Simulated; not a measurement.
# AlSiH2 (quartet): correlated methods under varied settings at scale of all distances = 1.480

What do other methods and options give for AlSiH2 (quartet) at this geometry, and how long do they take?

Program: an electronic-structure code, Gaussian basis. Level of theory: the settings change from run to run. These are calculated values, not measurements.

17 further runs of the same task are left out: 15 that didn't finish, 2 set aside as unsound or not needed.

### Step 1. What is computed

The geometry derives from a PBE0/def2-TZVP stationary point (not a proven minimum). All distances are scaled together.

4 atoms, charge 0, spin multiplicity 4.

Atoms are counted from 1 here; the program's logs count them from 0.

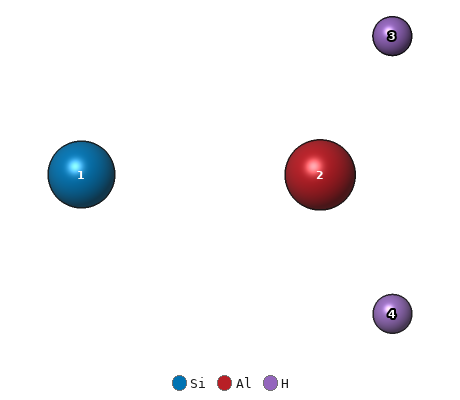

The geometry (silicon blue, aluminium red, hydrogen purple); atoms are numbered from 1 in the order of the file.

### Step 2. CASSCF(7,6)/6-31G

in.yaml

```yaml
crystal:
  periodic: [false, false, false]
  atoms:
    - {symbol: Si, position_ang: [0.000000, 0.000000, 1.849006]}
    - {symbol: Al, position_ang: [0.000000, 0.000000, -1.715888]}
    - {symbol: H, position_ang: [0.000000, 2.080096, -2.794290]}
    - {symbol: H, position_ang: [0.000000, -2.080096, -2.794290]}
basis:
  gaussian: {orbitals: 6-31G, point_charges: [{charge: -0.50, position_ang: [3.625, -0.589, -0.434]}]}
magnetization: {spin_polarized: false, initial_magnetization: 3}
correlation: {active_space: {window: {electrons: 7, orbitals: 6}, states: [{multiplicity: 4, weights: [1, 1]}, {multiplicity: 6, weights: [1]}]}}
output: {forces: true}
```

The run is started by

```console
> dft run in.yaml --threads 1 --pin off --events-out ev --progress --plain --max-ram 2393MiB
```

What it wrote:

```text
Functional definition: HF
  name "HF"
  cite "Fock, Z. Phys. 61, 126 (1930) doi:10.1007/BF01340294"
  parent pbe
  exchange = exact_x
  correlation = 0
600 factors; integrals over basis functions are off by at most 1.3e-7 eV
mean field evaluation 1: about -14467.8792 eV, gradient 6.8e0 eV
mean field evaluation 2: about -14467.8800 eV, gradient 6.8e0 eV
mean field evaluation 4: about -14468.7159 eV, gradient 9.1e-1 eV
mean field evaluation 8: about -14468.7586 eV, gradient 4.6e-2 eV
mean field evaluation 16: about -14468.7576 eV, gradient 1.4e-1 eV
mean field evaluation 32: about -14468.7461 eV, gradient 1.8e-1 eV
mean field evaluation 64: about -14468.4634 eV, gradient 9.0e-2 eV
mean field evaluation 96: about -14468.7937 eV, gradient 1.0e-1 eV
mean field evaluation 128: about -14468.7497 eV, gradient 2.3e-1 eV
mean field -14468.79468381 eV, -531.7183973287 hartree, gradient 1.0e-6 eV, S^2 3.750000; 17 other end points of the search recorded, 0 dependent functions left out
reference -14468.79468381 eV, -531.7183973287 hartree; 16, 13 occupied and 14, 17 virtual orbitals, 600 factors
state -14469.08669979 eV, -531.7291287182 hartree
state -14468.90217510 eV, -531.7223475607 hartree
state -14466.09928535 eV, -531.6193432623 hartree
the calculation of the forces begins
Total energy: -14468.02938675 eV, -531.6902731804 hartree
Atom 0 at     0.000000     0.000000     1.849006 Å, force     0.014345    -0.002450     0.138570 eV/Å
Atom 1 at     0.000000     0.000000    -1.715888 Å, force     0.105660     1.937010    -0.904200 eV/Å
Atom 2 at     0.000000     2.080096    -2.794290 Å, force     0.020064    -1.893063     0.916471 eV/Å
Atom 3 at     0.000000    -2.080096    -2.794290 Å, force     0.011340    -0.071105    -0.102065 eV/Å
Dipole moment:     0.187491    -0.513329     0.244189 e Å
```

Run time: 4.8 s. Hardware: 1 thread of Arm Neoverse N1, shared host.

From the report: 90 determinants; active occupations (of the averaged states) 2.00, 1.64, 1.00, 1.00, 0.68, 0.68.

### Step 3. CASSCF(5,7)/6-31G

in.yaml

```yaml
crystal:
  periodic: [false, false, false]
  atoms:
    - {symbol: Si, position_ang: [0.000000, 0.000000, 1.849006]}
    - {symbol: Al, position_ang: [0.000000, 0.000000, -1.715888]}
    - {symbol: H, position_ang: [0.000000, 2.080096, -2.794290]}
    - {symbol: H, position_ang: [0.000000, -2.080096, -2.794290]}
basis:
  gaussian: {orbitals: 6-31G}
magnetization: {spin_polarized: false, initial_magnetization: 3}
correlation: {active_space: {window: {electrons: 5, orbitals: 7}, states: [{multiplicity: 4, weights: [1, 1, 0.5, 1]}, {multiplicity: 6, weights: [1]}], root: 0}}
```

The command is unchanged.

What it wrote:

```text
Functional definition: HF
  name "HF"
  cite "Fock, Z. Phys. 61, 126 (1930) doi:10.1007/BF01340294"
  parent pbe
  exchange = exact_x
  correlation = 0
600 factors; integrals over basis functions are off by at most 1.3e-7 eV
mean field evaluation 1: about -14467.6499 eV, gradient 6.6e0 eV
mean field evaluation 2: about -14467.6507 eV, gradient 6.6e0 eV
mean field evaluation 4: about -14468.4847 eV, gradient 9.0e-1 eV
mean field evaluation 8: about -14468.5224 eV, gradient 1.9e-2 eV
mean field evaluation 16: about -14468.1783 eV, gradient 6.3e-2 eV
mean field evaluation 32: about -14468.2145 eV, gradient 6.3e-1 eV
mean field evaluation 64: about -14468.1382 eV, gradient 9.9e-2 eV
mean field evaluation 96: about -14468.5698 eV, gradient 4.9e-1 eV
mean field evaluation 128: about -14468.5927 eV, gradient 4.4e-1 eV
mean field evaluation 160: about -14468.5224 eV, gradient 9.5e-4 eV
mean field -14468.59190670 eV, -531.7109454075 hartree, gradient 2.6e-6 eV, S^2 3.750000; 18 other end points of the search recorded, 0 dependent functions left out
reference -14468.59190670 eV, -531.7109454075 hartree; 16, 13 occupied and 14, 17 virtual orbitals, 600 factors
state -14469.71475520 eV, -531.7522093287 hartree
state -14469.43083438 eV, -531.7417754310 hartree
state -14469.37304486 eV, -531.7396517052 hartree
state -14468.49728758 eV, -531.7074682189 hartree
state -14467.44565561 eV, -531.6688214569 hartree
the orbitals are reached from a further start. From the first start the search ends at -14468.34101303 eV, -531.7017252350 hartree
Total energy: -14469.71475520 eV, -531.7522093287 hartree
```

It took 11 s on 1 thread of Arm Neoverse N1, shared host.

From the report: 245 determinants; active occupations (of the averaged states) 1.44, 1.15, 0.89, 0.77, 0.53, 0.13, 0.10.

### Step 4. CASSCF(3,7)/6-31G

in.yaml, as its differences from that of step 3:

```diff
@@ -10,2 +10,4 @@
 magnetization: {spin_polarized: false, initial_magnetization: 3}
-correlation: {active_space: {window: {electrons: 5, orbitals: 7}, states: [{multiplicity: 4, weights: [1, 1, 0.5, 1]}, {multiplicity: 6, weights: [1]}], root: 0}}
+hamiltonian: {pseudopotentials: {relativity: none}}
+correlation: {active_space: {window: {electrons: 3, orbitals: 7}}}
+output: {forces: true}
```

The command is unchanged.

What it wrote:

```text
Functional definition: HF
  name "HF"
  cite "Fock, Z. Phys. 61, 126 (1930) doi:10.1007/BF01340294"
  parent pbe
  exchange = exact_x
  correlation = 0
342 factors; integrals over basis functions are off by at most 1.6e-4 eV
mean field evaluation 1: about -14467.6499 eV, gradient 6.6e0 eV
mean field evaluation 2: about -14467.6506 eV, gradient 6.6e0 eV
mean field evaluation 4: about -14468.4845 eV, gradient 9.0e-1 eV
mean field evaluation 8: about -14468.5223 eV, gradient 1.8e-2 eV
mean field evaluation 16: about -14468.1781 eV, gradient 6.3e-2 eV
mean field evaluation 32: about -14468.2144 eV, gradient 6.3e-1 eV
mean field evaluation 64: about -14468.5181 eV, gradient 2.0e-1 eV
mean field evaluation 96: about -14468.3372 eV, gradient 1.9e-6 eV
mean field evaluation 128: about -14468.1344 eV, gradient 2.4e-3 eV
mean field -14468.59184245 eV, -531.7109430464 hartree, gradient 1.5e-6 eV, S^2 3.750000; 18 other end points of the search recorded, 0 dependent functions left out
reference -14468.59184245 eV, -531.7109430464 hartree; 16, 13 occupied and 14, 17 virtual orbitals, 342 factors
state -14468.63664377 eV, -531.7125894645 hartree
the calculation of the forces begins
WARN: the results are in doubt because the forces break the atoms' symmetry
Total energy: -14468.63664377 eV, -531.7125894645 hartree
Atom 0 at     0.000000     0.000000     1.849006 Å, force     0.000000    -0.040697    -0.098786 eV/Å
Atom 1 at     0.000000     0.000000    -1.715888 Å, force    -0.000000     2.097867    -0.858956 eV/Å
Atom 2 at     0.000000     2.080096    -2.794290 Å, force     0.000000    -2.145952     0.977256 eV/Å
Atom 3 at     0.000000    -2.080096    -2.794290 Å, force    -0.000000     0.088782    -0.019514 eV/Å
Dipole moment:     0.000000    -0.414610     0.097294 e Å
In doubt: the forces break the atoms' symmetry
```

Wall time 8.5 s (1 thread of Arm Neoverse N1, shared host).

From the report: 35 determinants; active occupations 1.00, 1.00, 1.00, 0.00, 0.00, 0.00, 0.00. The program marks this result as in doubt; its last lines say why.

### Step 5. NEVPT4(SD)(3,5)/6-31G*

in.yaml, as its differences from that of step 4:

```diff
@@ -8,6 +8,5 @@
 basis:
-  gaussian: {orbitals: 6-31G}
+  gaussian: {orbitals: "6-31G*"}
 magnetization: {spin_polarized: false, initial_magnetization: 3}
-hamiltonian: {pseudopotentials: {relativity: none}}
-correlation: {active_space: {window: {electrons: 3, orbitals: 7}}}
-output: {forces: true}
+correlation: {method: fic_nevpt4_sd, electrons: outside_noble_gas, active_space: {window: {electrons: 3, orbitals: 5}}}
+accuracy: high
```

The command is unchanged.

What it wrote:

```text
Functional definition: HF
  name "HF"
  cite "Fock, Z. Phys. 61, 126 (1930) doi:10.1007/BF01340294"
  parent pbe
  exchange = exact_x
  correlation = 0
752 factors; integrals over basis functions are off by at most 3.4e-9 eV
mean field evaluation 1: about -14467.8321 eV, gradient 7.0e0 eV
mean field evaluation 2: about -14467.8415 eV, gradient 7.0e0 eV
mean field evaluation 4: about -14468.7150 eV, gradient 1.1e0 eV
mean field evaluation 8: about -14468.7622 eV, gradient 2.8e-1 eV
mean field evaluation 16: about -14468.7696 eV, gradient 1.5e-8 eV
mean field evaluation 32: about -14467.2189 eV, gradient 6.7e0 eV
mean field evaluation 64: about -14468.3772 eV, gradient 2.8e-1 eV
mean field evaluation 96: about -14468.7239 eV, gradient 7.3e-1 eV
mean field evaluation 128: about -14468.6505 eV, gradient 1.0e0 eV
mean field evaluation 160: about -14468.3629 eV, gradient 1.4e-1 eV
mean field -14468.76962416 eV, -531.7174764034 hartree, gradient 3.7e-8 eV, S^2 3.750000; 13 other end points of the search recorded, 0 dependent functions left out
reference -14468.76962416 eV, -531.7174764034 hartree; 16, 13 occupied and 26, 29 virtual orbitals, 752 factors
state -14468.83843130 eV, -531.7200050193 hartree
state -14468.83843130 eV, -531.7200050193 hartree; corrected -14472.82611713 eV, -531.8665497708 hartree
state -14468.81069465 eV, -531.7189857163 hartree
state -14468.81069465 eV, -531.7189857163 hartree; corrected -14472.81068567 eV, -531.8659826749 hartree
state -14468.83843130 eV, -531.7200050193 hartree; corrected -14472.82611713 eV, -531.8665497708 hartree
state -14468.83423865 eV, -531.7198509421 hartree
state -14468.83423865 eV, -531.7198509421 hartree; corrected -14472.58858650 eV, -531.8578206809 hartree
state -14468.83843130 eV, -531.7200050193 hartree; corrected -14472.82611713 eV, -531.8665497708 hartree
Total energy: -14472.82611713 eV, -531.8665497708 hartree
```

It took 18 s on 1 thread of Arm Neoverse N1, shared host.

From the report: 3 determinants; active occupations 1.00, 1.00, 1.00, 0.00, 0.00.

### Step 6. MP2 on ROHF/6-31G

in.yaml, as its differences from that of step 5:

```diff
@@ -8,5 +8,5 @@
 basis:
-  gaussian: {orbitals: "6-31G*"}
+  gaussian: {orbitals: 6-31G}
 magnetization: {spin_polarized: false, initial_magnetization: 3}
-correlation: {method: fic_nevpt4_sd, electrons: outside_noble_gas, active_space: {window: {electrons: 3, orbitals: 5}}}
-accuracy: high
+hamiltonian: {pseudopotentials: {relativity: scalar}}
+correlation: {method: mp2, electrons: valence}
```

Same command.

What it wrote:

```text
Functional definition: HF
  name "HF"
  cite "Fock, Z. Phys. 61, 126 (1930) doi:10.1007/BF01340294"
  parent pbe
  exchange = exact_x
  correlation = 0
345 factors; integrals over basis functions are off by at most 1.6e-4 eV
mean field evaluation 1: about -14493.2742 eV, gradient 6.6e0 eV
mean field evaluation 2: about -14493.2749 eV, gradient 6.6e0 eV
mean field evaluation 4: about -14494.1076 eV, gradient 8.9e-1 eV
mean field evaluation 8: about -14494.1437 eV, gradient 8.7e-2 eV
mean field evaluation 16: about -14493.8081 eV, gradient 6.3e-2 eV
mean field evaluation 32: about -14493.8450 eV, gradient 6.9e-1 eV
mean field evaluation 64: about -14493.7682 eV, gradient 9.8e-2 eV
mean field evaluation 96: about -14494.0982 eV, gradient 9.4e-1 eV
mean field evaluation 128: about -14494.0444 eV, gradient 2.6e0 eV
mean field -14494.22408515 eV, -532.6529105912 hartree, gradient 1.4e-6 eV, S^2 3.750000; 16 other end points of the search recorded, 0 dependent functions left out
mean field evaluation 160: about -14494.7163 eV, gradient 3.6e-1 eV
mean field evaluation 192: about -14494.4811 eV, gradient 2.1e-1 eV
mean field evaluation 224: about -14494.5927 eV, gradient 1.5e0 eV
10 core orbitals not correlated: weight in the atoms' cores, before any rotation towards them, 1.000 or more for the frozen orbitals, at most 0.000 for the correlated occupied ones
reference -14494.22408515 eV, -532.6529105912 hartree; 6, 3 occupied and 14, 17 virtual orbitals, 345 factors
second order -1.50743884 eV of doubles, -0.08914865 eV of singles
Total energy: -14495.82067264 eV, -532.7115840992 hartree
Relativity: scalar
```

It took 3 s on 1 thread of Arm Neoverse N1, shared host.

(Continued in part 2 of 2.)
